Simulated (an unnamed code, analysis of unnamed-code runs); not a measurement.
## H3 (N-V-N) centre in diamond: zero-phonon line against experiment

Subject: H3 (N-V-N) centre in diamond. Wanted: its zero-phonon line, in one set-up (r2SCAN, 216-site cell, r2SCAN lattice, 500 eV, k: the zone centre alone). The model is a cell of 216 host atoms with 1 site emptied, N put on another atom's site and N put on another atom's site. The excitation energy is a difference of total energies with one electron moved up within one spin channel. A meta-GGA costs about twice a GGA and mends lattice constants and part of the gap.

What was measured. Zero-phonon line: 2.46 eV, by optical spectroscopy, quoted from literature (“NV- - N+ pair centre in 1b diamond”, 2018, arxiv:1807.08889). The runs below try to reproduce this.

Calculated with the unnamed code; plane-wave PAW DFT, r2SCAN; relaxation of all atoms of a defect supercell.

## 1. The starting structure

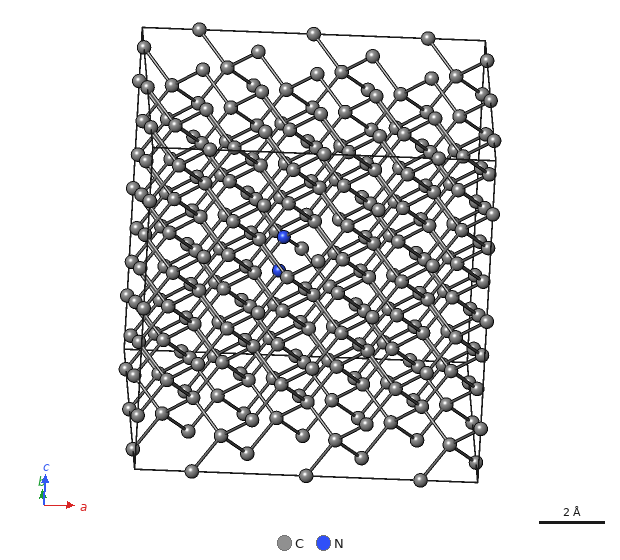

Start, viewed slightly off an axis; carbon grey, nitrogen blue. Some periodic images of atoms are drawn too.

The cell holds 215 atoms: 213 C and 2 N. Cell: a = 10.681 Å, b = 10.681 Å, c = 10.681 Å, α = 90.0°, β = 90.0°, γ = 90.0°. It derives from C (space group Fd-3m). Nearest the centre at fractional (0.500, 0.500, 0.500): N108 at 1.54 Å, N109 at 1.54 Å, C110 at 1.54 Å, C111 at 1.54 Å, C105 at 2.52 Å, C106 at 2.52 Å, C128 at 2.52 Å, C113 at 2.52 Å.

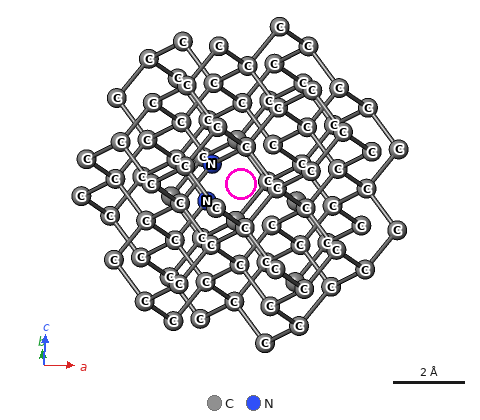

The atoms within 5 Å of the centre. A ring marks the centre wherever it is empty.

The host's primitive cell comes from a first run (plane-wave PAW DFT, r2SCAN; relaxation of the host's cell and atoms): vectors of 2.517, 2.517 and 2.517 Å. That is 5.64 Å³ an atom, 0.5 % under the diffraction cell's volume. The supercell is built on it.

## 2. Relaxation, charge 0

Every later number rests on the structure around the defect, so the atoms are relaxed at the host's lattice first.

relax/input.yaml reads:

```yaml
relax:
  f_tol: 0.02
  max_steps: 80
  random_displacement: { amplitude: 0.02, seed: 766 }
crystal:
  lattice:
    - [10.68081151, 0.0, 0.0]
    - [0.0, 10.68081151, 0.0]
    - [0.0, 0.0, 10.68081151]
  atoms:
    - { symbol: C, position: [0.0, 0.0, 0.166666667] }
    - { symbol: C, position: [0.0, 0.166666667, 0.0] }
    - { symbol: C, position: [0.166666667, 0.0, 0.0] }
    - { symbol: C, position: [0.166666667, 0.166666667, 0.166666667] }
    - { symbol: C, position: [0.083333333, 0.083333333, 0.25] }
    - { symbol: C, position: [0.083333333, 0.25, 0.083333333] }
    - { symbol: C, position: [0.25, 0.083333333, 0.083333333] }
    - { symbol: C, position: [0.25, 0.25, 0.25] }
    - { symbol: C, position: [0.0, 0.0, 0.5] }
    - { symbol: C, position: [0.0, 0.166666667, 0.333333333] }
    - { symbol: C, position: [0.166666667, 0.0, 0.333333333] }
    - { symbol: C, position: [0.166666667, 0.166666667, 0.5] }
    - { symbol: C, position: [0.083333333, 0.083333333, 0.583333333] }
    - { symbol: C, position: [0.083333333, 0.25, 0.416666667] }
    - { symbol: C, position: [0.25, 0.083333333, 0.416666667] }
    - { symbol: C, position: [0.25, 0.25, 0.583333333] }
    - { symbol: C, position: [0.0, 0.0, 0.833333333] }
    - { symbol: C, position: [0.0, 0.166666667, 0.666666667] }
    - { symbol: C, position: [0.166666667, 0.0, 0.666666667] }
    - { symbol: C, position: [0.166666667, 0.166666667, 0.833333333] }
    - { symbol: C, position: [0.083333333, 0.083333333, 0.916666667] }
    - { symbol: C, position: [0.083333333, 0.25, 0.75] }
    - { symbol: C, position: [0.25, 0.083333333, 0.75] }
    - { symbol: C, position: [0.25, 0.25, 0.916666667] }
    - { symbol: C, position: [0.0, 0.333333333, 0.166666667] }
    - { symbol: C, position: [0.0, 0.5, 0.0] }
    - { symbol: C, position: [0.166666667, 0.333333333, 0.0] }
    - { symbol: C, position: [0.166666667, 0.5, 0.166666667] }
    - { symbol: C, position: [0.083333333, 0.416666667, 0.25] }
    - { symbol: C, position: [0.083333333, 0.583333333, 0.083333333] }
[... 77 lines left out ...]
    - { symbol: "N", position: [0.416666667, 0.416666667, 0.583333333] }
    - { symbol: "N", position: [0.416666667, 0.583333333, 0.416666667] }
[... 98 lines left out ...]
    - { symbol: C, position: [0.666666667, 0.666666667, 0.833333333] }
    - { symbol: C, position: [0.666666667, 0.833333333, 0.666666667] }
    - { symbol: C, position: [0.833333333, 0.666666667, 0.666666667] }
    - { symbol: C, position: [0.833333333, 0.833333333, 0.833333333] }
    - { symbol: C, position: [0.75, 0.75, 0.916666667] }
    - { symbol: C, position: [0.75, 0.916666667, 0.75] }
    - { symbol: C, position: [0.916666667, 0.75, 0.75] }
    - { symbol: C, position: [0.916666667, 0.916666667, 0.916666667] }
basis:
  ecutwfc: 500
  xc_grid: 2
hamiltonian:
  xc: r2scan
kpoints:
  mp_grid: { grid: [1, 1, 1] }
magnetization:
  spin_polarized: true
  initial_magnetization: 0
  spin_locking: { lock_magnetization: hard }
scf:
  occupations: { method: fermi_dirac, width: 0.01 }
  max_iter: 120
output:
  forces: true
checkpoint:
  write: "../relax.run"
  compress: false
  write_wavefunctions: true
  write_every: 100000
```

Command:

```
dft run input.yaml --threads 32 --pin off --max-ram 84787MiB --backend cuda --events-out ev --progress --plain --runs-dir out --max-vram 78GiB
```

Numbers of over 12 decimals in the logs are rounded to 6 here.

The log of the run:

```text
[... repeated set-up lines and file paths are left out, and long positions are rounded to six places ...]
Engine: dft, aarch64-unknown-linux-gnu
Pseudopotentials: kind: paw
Pseudopotential: C, paw, valence charge 4, recommended cutoff 500 eV (meta_gga), C.paw
Pseudopotential: N, paw, valence charge 5, recommended cutoff 500 eV (meta_gga), N.paw
Functional definition: r2SCAN
  parameter k0 = 0.174
  parameter k1 = 0.065
  parameter a1 = 4.9479
  exchange = r2scan_x(k0 = k0, k1 = k1, a1 = a1)
  correlation = r2scan_c
[...]
Crystal: 215 atoms, lattice volume = 1218.464 Å³
Basis set: ecut = 500 eV, 31103 PW (Γ), exchange–correlation on 160×160×160 points (8 copies of the dense FFT grid, shifted against one another)
Bands: 646, of which v1, the nominal top of the filled ones, is band 431 counted from 1 (430 counted from 0)
Symmetry: 1 space group operations
k-points: 1
Non-local potential: C, projectors of the file, l = 0: 2, l = 1: 2, l = 2: 1
Non-local potential: N, projectors of the file, l = 0: 2, l = 1: 2, l = 2: 1
PAW form: soft (Blöchl's): semilocal exchange-correlation on the pseudo side does not see the compensation charge
PAW frozen core: C, regenerated for the run's functional (the file was generated under x = pbe(κ = 0.804, μ = 0.219515), c = pbe(β = 0.066725))
PAW frozen core: N, regenerated for the run's functional (the file was generated under x = pbe(κ = 0.804, μ = 0.219515), c = pbe(β = 0.066725))
PAW one-centre angular grid: C, 302 points (default); XC on 239 of its mesh's 2573 points in the sphere
PAW one-centre angular grid: N, 302 points (default); XC on 160 Gauss nodes
Initial density: superposition of atomic densities (chi_scale 0.1, normalization cell, long waves kept (reshape's long-wave potential 0.35 eV rms))
Initial wavefunctions: pseudopotential atomic-orbital guess
[...]
Functional: x = r2scan, c = r2scan; τ floored in thin density (d = 2e-4 eV/Å³)
SCF iter   1: F=—  HF=-54359.765104 eV  |Δ(HF+E_count)|=         —  Δρ=6.91e-2 (↑6.91e-2 ↓6.91e-2)  dr2=1.68e2  dr2_τ=1.27e1  dr2_m=0.00e0  M=0.000 μB ∫|m|=0.000 μB  Hψ=5858
preconditioner: auto → Resta (q_TF=auto, 2.575 Å⁻¹)  ε∞=4.0  [insulator: Δε(μ)=0.578 eV  Ē_g=18.089 eV  σ=0.010 eV  W_gap=1.00  n_scr=364 (ndim 8)  ℏωp=31.2 eV  f_vac=0.000  D(μ)=0.00/eV (n_scr^D=0)  ε∞_Penn≈4.0]
spin=Collinear: Resta preconditioning applied to the charge; magnetization (m = ρ↑ − ρ↓) channel mixes plain (no charge-response kernel on spin).
SCF iter   2: F=—  HF=-54350.679684 eV  |Δ(HF+E_count)|=    9.09e0  Δρ=5.07e-2 (↑5.07e-2 ↓5.07e-2)  dr2=8.98e1  dr2_τ=4.51e-1  dr2_m=0.00e0  M=0.000 μB ∫|m|=0.000 μB  Hψ=1181
[...]
SCF iter   9: F=-54340.492468 eV  HF=-54340.492468 eV  |Δ(HF+E_count)|=   3.96e-7  Δρ=4.83e-6 (↑4.83e-6 ↓4.83e-6)  dr2=7.86e-7  dr2_τ=1.35e-8  dr2_m=0.00e0  M=0.000 μB ∫|m|=0.000 μB  Hψ=1432
SCF 1 converged in 9 iterations: F = -54340.492468 eV  dr2 = 7.86e-7
  greatest PAW one-centre occupation: 0.799 electrons in one spin orbital (limit 2), on the N atom at site 107 (counted from 0), in its partial waves of l = 0
relax step   1: F+E_penalty+E_count = -54340.49246822 eV  Δ(F+E_penalty+E_count) = +0.000e0 eV  max|allowed force component| = 3.856e0 eV/Å  Δτ_max = 0.0000 Å  (9 SCF iters, dr2 threshold 1.00e-5 eV, accepted)
[... the SCF cycles and remarks between the steps are left out from here to the last step ...]
relax step   2: F+E_penalty+E_count = -54343.08919652 eV  Δ(F+E_penalty+E_count) = -2.597e0 eV  max|allowed force component| = 1.323e0 eV/Å  Δτ_max = 0.1220 Å  (7 SCF iters, dr2 threshold 1.00e-4 eV, accepted)
relax step   3: F+E_penalty+E_count = -54343.62031481 eV  Δ(F+E_penalty+E_count) = -5.311e-1 eV  max|allowed force component| = 8.295e-1 eV/Å  Δτ_max = 0.0676 Å  (6 SCF iters, dr2 threshold 1.00e-4 eV, accepted)
relax step   4: F+E_penalty+E_count = -54343.69933277 eV  Δ(F+E_penalty+E_count) = -7.902e-2 eV  max|allowed force component| = 2.807e-1 eV/Å  Δτ_max = 0.0306 Å  (5 SCF iters, dr2 threshold 8.10e-5 eV, accepted)
relax step   5: F+E_penalty+E_count = -54343.70813903 eV  Δ(F+E_penalty+E_count) = -8.806e-3 eV  max|allowed force component| = 3.032e-2 eV/Å  Δτ_max = 0.0162 Å  (5 SCF iters, dr2 threshold 9.02e-6 eV, accepted)
[...]
SCF iter   1: F=—  HF=-54343.710132 eV  |Δ(HF+E_count)|=         —  Δρ=7.01e-5 (↑7.01e-5 ↓7.01e-5)  dr2=1.27e-4  dr2_τ=6.66e-5  dr2_m=0.00e0  M=0.000 μB ∫|m|=0.000 μB  Hψ=2974
[...]
SCF iter   5: F=-54343.708418 eV  HF=-54343.708418 eV  |Δ(HF+E_count)|=   3.28e-8  Δρ=1.23e-6 (↑1.23e-6 ↓1.23e-6)  dr2=3.99e-8  dr2_τ=9.90e-10  dr2_m=0.00e0  M=0.000 μB ∫|m|=0.000 μB  Hψ=1793
SCF 6 converged in 5 iterations: F = -54343.708418 eV  dr2 = 3.99e-8
relax step   6: F+E_penalty+E_count = -54343.70841800 eV  Δ(F+E_penalty+E_count) = -2.790e-4 eV  max|allowed force component| = 1.067e-2 eV/Å  Δτ_max = 0.0010 Å  (5 SCF iters, accepted)
[...]
NSCF: frozen V_eff on 1 k-points
the band table was solved once a step of the walk had ended and its energy, with any forces and stress, was formed, with the checks that follow a solve (5908 applications of the Hamiltonian). They found nothing against the state; [...]
[...]
iter 1 solved again at ethr=4.60e-12 eV; its pass at ethr=3.10e-3 eV (dr2=3.96e-8 eV) is discarded
SCF iter   1: F=—  HF=-54343.708418 eV  |Δ(HF+E_count)|=         —  Δρ=1.23e-6 (↑1.23e-6 ↓1.23e-6)  dr2=3.99e-8  dr2_τ=9.91e-10  dr2_m=0.00e0  M=0.000 μB ∫|m|=0.000 μB  Hψ=3272
[...]
SCF iter   2: F=-54343.708418 eV  HF=-54343.708418 eV  |Δ(HF+E_count)|=   1.10e-8  Δρ=9.34e-7 (↑9.34e-7 ↓9.34e-7)  dr2=2.25e-8  dr2_τ=3.48e-10  dr2_m=0.00e0  M=0.000 μB ∫|m|=0.000 μB  Hψ=1082
SCF 7 converged in 2 iterations: F = -54343.708418 eV  dr2 = 2.25e-8
[...]
NSCF: frozen V_eff on 1 k-points
the band table was solved once a step of the walk had ended and its energy, with any forces and stress, was formed, with the checks that follow a solve (4050 applications of the Hamiltonian). They found nothing against the state; [...]
SCF converged after 2 iterations
Magnetization: 0.0000 μB (431.0000 up, 431.0000 down)
Absolute magnetization: 0.0000 μB (∫|ρ↑−ρ↓|)
Spin contamination: 0.0000 ħ² per cell (⟨S²⟩ above its minimum at these occupations)
Per-site moments (μB) at R_I (Å): [(0.0, 0.635324), (0.0, 0.635323), (0.0, 0.635299), [... 12 left out ...]
Free energy (F): -54343.708418 eV
Harris-Foulkes:  -54343.708418 eV  (|F-HF|=1.58e-8)
Internal energy: -54343.708418 eV  (E = F + TS)
E sigma→0 (E₀):  -54343.708418 eV
Fermi energy:    14.666064 (↑ 14.666064, ↓ 14.666064) eV
--- Per-component energies (eV) ---
  E_band       = 3237.795274
  E_kinetic    = 19911.262731
  E_local      = -13372.159162  (includes V_loc(G=0)·N_el)
  E_nonlocal   = 5688.920412
  E_hartree    = 2990.587899
  E_xc         = -10332.693393
  E_vxc        = -14283.563362  (∫ρ·V_xc dr)
  E_paw        = -21714.394001  (= ΣΔE_a)
  E_vpaw       = -1442.927066  (= ΣTr[D̂ρ^β])
  E_aug_tail   = 0.000930  (compensation charges beyond the density's cutoff)
  E_vtau       = 755.085112  (kinetic-family band-sum trace: ∫τ·v_τ [+ j·A + Jᵃ·Aᵃ] dr)
  E_ewald      = -37509.897900
  E_core_change = -5.335935  (= ΣΔE_core)
  E_smearing   = -0.000000  (= −TS)
  E_closure    = -0.000000  (closes the sum)
  Σ components = -54343.708418   (vs F -54343.708418, Δ=0.00e0)
--- Forces (eV/Å), atoms counted from 1 ---
  atom   1  C      0.00039049    -0.00019996    -0.00039240
  atom   2  C     -0.00027092    -0.00003291    -0.00099705
  [... 4 atoms left out ...]
  [... 209 more lines of this table ...]
  max |Σ_I F_I| component: 3.22e-3 eV/Å
--- Band table (eV) ---
  k-point 0 ↑: bands = ["-9.5083", "-8.6579", "-8.5989", "-8.3950", "-8.3928", "-8.3681", "-8.3392", "-7.8069", "-7.6700", "-7.3479", [... rest cut ...]
  k-point 0 ↓: bands = ["-9.5083", "-8.6579", "-8.5989", "-8.3950", "-8.3928", "-8.3681", "-8.3392", "-7.8069", "-7.6700", "-7.3479", [... rest cut ...]
--- Relaxed structure (6 steps of the walk, 6 accepted, 0 SCFs on fresh bases) ---
  F+E_penalty+E_count = -54343.70841800 eV   max|allowed force component| = 1.067e-2 eV/Å
  atoms:
    - { symbol: C, position: [-0.000145, 0.000244, 0.166599] }
    - { symbol: C, position: [-0.000143, 0.166661, 0.000184] }
    [... 4 atoms left out ...]
  [... 209 more lines of this table ...]
```

The job ended after 9.6 s (1 × NVIDIA GB200 with 32 threads of Arm Neoverse V2, shared host; peak memory 2.5 GiB).

Step by step:

```csv
step,energy less that of the first step (eV),largest force component (eV/Å)
1,0.0000,3.8558
2,-2.5967,1.3230
3,-3.1278,0.8295
4,-3.2069,0.2807
5,-3.2157,0.0303
6,-3.2160,0.0107
```

The atoms that moved most (Å, from the sites as typed, ahead of the random displacement):

```csv
atom,dx,dy,dz,length
N108,-0.080,-0.080,0.080,0.139
N109,-0.079,0.080,-0.080,0.139
C110,0.100,0.005,0.005,0.100
C111,0.100,-0.005,-0.005,0.100
C138,0.001,-0.061,-0.061,0.087
C107,0.001,0.061,0.061,0.087
C106,-0.003,0.047,0.005,0.048
C128,-0.003,-0.005,-0.047,0.047
```

The atoms nearest to the centre after the run:

```csv
atom,distance (Å)
C111,1.595
C110,1.596
N108,1.680
N109,1.681
C138,2.431
C107,2.432
C185,2.509
C200,2.509
C176,2.509
C177,2.510
C113,2.517
C105,2.517
C128,2.517
C106,2.518
C114,2.520
C130,2.521
```

Read from the output:

| Quantity | Value |
| --- | --- |
| free energy | -54343.7084 eV |
| spin contamination | 0 |

The relaxation ends 15 meV an atom lower than the displaced start, with a largest force component of 0.011 eV/Å.

(Part 1 of 3 ends here.)

[Logs are printed without paths, hosts, clocks, repeated set-up lines and the standing remarks that a program may print on its own settings, such as how far it seeks lower states.]

[Hosts, paths, dates, database ids (printed as entryN), source tags and the programs' standing remarks are cut or masked in the printed files.]

[For some hosts the program warned that the k-mesh of the response run may be too coarse for force constants and the static dielectric constant; such warnings are not shown here.]
